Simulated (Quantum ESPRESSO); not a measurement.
System: AlN, space group P6_3mc.

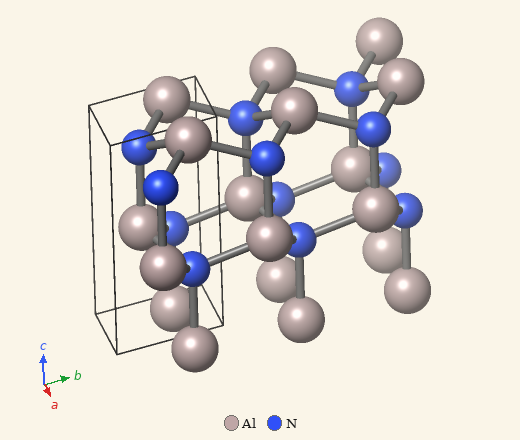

The structure (aluminium light grey, nitrogen blue). 2×3×1 cells are drawn. Some periodic images of atoms are drawn too.

Symmetry: P6_3mc, No. 186, hexagonal system. Conventional cell: a = 3.092 Å, b = 3.092 Å, c = 4.953 Å, α = 90.00°, β = 90.00°, γ = 120.00°. Nearest to Al lie 4 N at 1.88 to 1.89 Å. N has 4 Al at 1.88 to 1.89 Å nearest. Farther neighbours and most contacts between anions are not listed.

```
CELL_PARAMETERS angstrom
3.09246 0.00000 0.00000
-1.54623 2.67815 0.00000
0.00000 0.00000 4.95337
ATOMIC_POSITIONS crystal
Al 0.33333 0.66667 0.99914
Al 0.66667 0.33333 0.49914
N 0.33333 0.66667 0.38086
N 0.66667 0.33333 0.88086
```

Level of theory: DFT LDA, scalar-relativistic, plane waves, GBRV ultrasoft pseudopotentials, in Quantum ESPRESSO 7.5. Settings: cutoff 45 Ry, 10×10×6 k-mesh, fixed occupations, response threshold 1.00e-18, field response on, q point (0, 0, 0). The q-mesh is coarse, and the expansion can converge slowly with it.

The database entry behind the starting cell differs from later determinations by our own check (inner coordinate u about 0.002 short), so it need not match the best structure at ambient conditions.

Question: Predict the ε∞.

With one main axis (hexagonal system), two principal values must be equal and the third, along that axis, is free. The principal values of the ε∞ are 4.42, 4.42 and 4.64.

ε∞:

```
4.42 0.00 0.00
0.00 4.42 0.00
0.00 0.00 4.64
```

Wall times in the study that this comes from, which may hold more runs than are used here (LDA, AlN, cutoff 45 Ry), on shared hosts:

| program | run | atoms | k-mesh | supercell | hardware | runs | wall time |
| --- | --- | --- | --- | --- | --- | --- | --- |
| Quantum ESPRESSO's pw.x | SCF | 4 | 6×6×4 | – | 8 MPI ranks of Intel Xeon 6975P-C (Granite Rapids) | 1 | 1.9 s |
| Quantum ESPRESSO's pw.x | cell relaxation | 4 | 9×9×6 | – | 8 MPI ranks of Intel Xeon 6975P-C (Granite Rapids) | 1 | 7.4 s |
| Quantum ESPRESSO's pw.x | SCF | 4 | 10×10×6 | – | 8 MPI ranks of Intel Xeon 6975P-C (Granite Rapids) | 6 | 2.5 to 3.2 s each |
| Quantum ESPRESSO's ph.x | phonons by linear response | 4 | 10×10×6 | – | 8 MPI ranks of Intel Xeon 6975P-C (Granite Rapids) | 6 | 26 to 30 s each |
| Quantum ESPRESSO's pw.x | SCF | 32 in the unit cell | 3×3×2 | 2×2×2 | 2 MPI ranks of Intel Xeon 6975P-C (Granite Rapids) | 7 | 99 s to 1.9 min each |
| Quantum ESPRESSO's pw.x | cell relaxation | 4 | 10×10×6 | – | 8 MPI ranks of Intel Xeon 6975P-C (Granite Rapids) | 5 | 5.8 to 6.6 s each |

Each time is that of one step. Some steps read the files of earlier runs, which need not all be listed here.

[Logs are printed without paths, hosts, clocks, repeated set-up lines and the standing remarks that a program may print on its own settings, such as how far it seeks lower states.]

[Hosts, paths, dates, database ids (printed as entryN), source tags and the programs' standing remarks are cut or masked in the printed files.]

[A step with changed settings may run another functional than the one named; its input shows which.]
